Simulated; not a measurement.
Consider CeS (Fm-3m), space group Fm-3m.

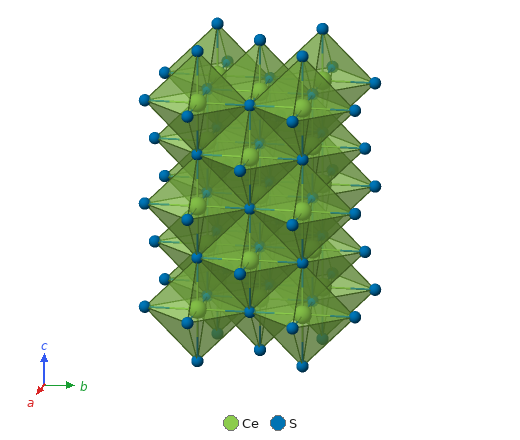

The structure (cerium green, sulfur blue). 1×1×2 conventional cells are drawn. Some periodic images of atoms are drawn too.

```yaml
crystal:
  lattice:
    - [0.00000, 2.76806, 2.76806]
    - [2.76806, 0.00000, 2.76806]
    - [2.76806, 2.76806, 0.00000]
  atoms:
    - { symbol: Ce, position: [0.00000, 0.00000, 0.00000] }
    - { symbol: S, position: [0.50000, 0.50000, 0.50000] }
```

Level of theory: DFT LDA+U, scalar-relativistic, plane waves, PAW. Settings: cutoff 420 eV, 16×16×16 k-mesh, 4×4×4 q-mesh, Methfessel-Paxton occupations, smearing width 0.2 eV, U eff Ce: 5.0 eV, Hubbard terms Ce f U_eff 5 eV. This run has no spin polarisation, although Ce can carry a moment. With no gap, or one that is small against the smearing, the frequencies hang on the k mesh and the smearing, most of all near Kohn anomalies. The phonon runs are without spin polarisation, although Ce often carries a moment. Spin-orbit coupling is left out, which can matter for the heavy elements here. A phonon run warned that its eigensolver left some bands unconverged in a pass.

Interpolated from a 4×4×4 q mesh.

Question: Predict the phonon branches.

With 2 atoms in the cell there are 6 branches, three of them acoustic and zero at Γ. The masses differ by a factor of 4.4 (Ce against S): the 3 top branches, three for each S, split off, and on this path no mode lies between 135 and 292 cm⁻¹. The highest branch reaches 339 cm⁻¹ on this path, at W. No branch goes imaginary on this path.

The phonon branches at the labelled points (cm⁻¹):

```csv
point,branch 1,branch 2,branch 3,branch 4,branch 5,branch 6
Γ,0,0,0,297,297,297
X,90,90,97,293,293,300
U,98,111,114,303,314,317
jump to K,98,111,114,303,314,317
Γ,0,0,0,297,297,297
L,126,126,135,309,324,324
W,96,96,127,295,295,339
X,90,90,97,293,293,300
```

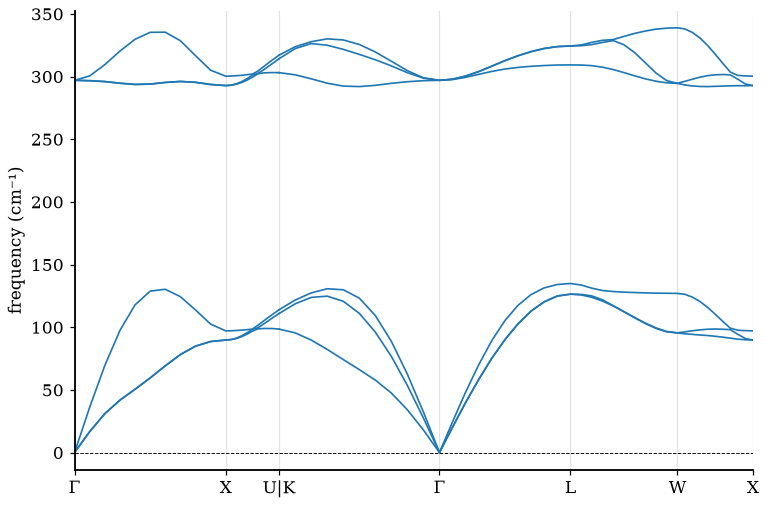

Phonon branches along the path.

The run (DFPT phonons, LDA+U, CeS, 2 atoms, k-mesh 16×16×16, cutoff 420 eV, q-mesh 4×4×4) took 21 min on 4 threads of Arm Neoverse V2, shared host.

[Logs are printed without paths, hosts, clocks, repeated set-up lines and the standing remarks that a program may print on its own settings, such as how far it seeks lower states.]

[Hosts, paths, dates, database ids (printed as entryN), source tags and the programs' standing remarks are cut or masked in the printed files.]
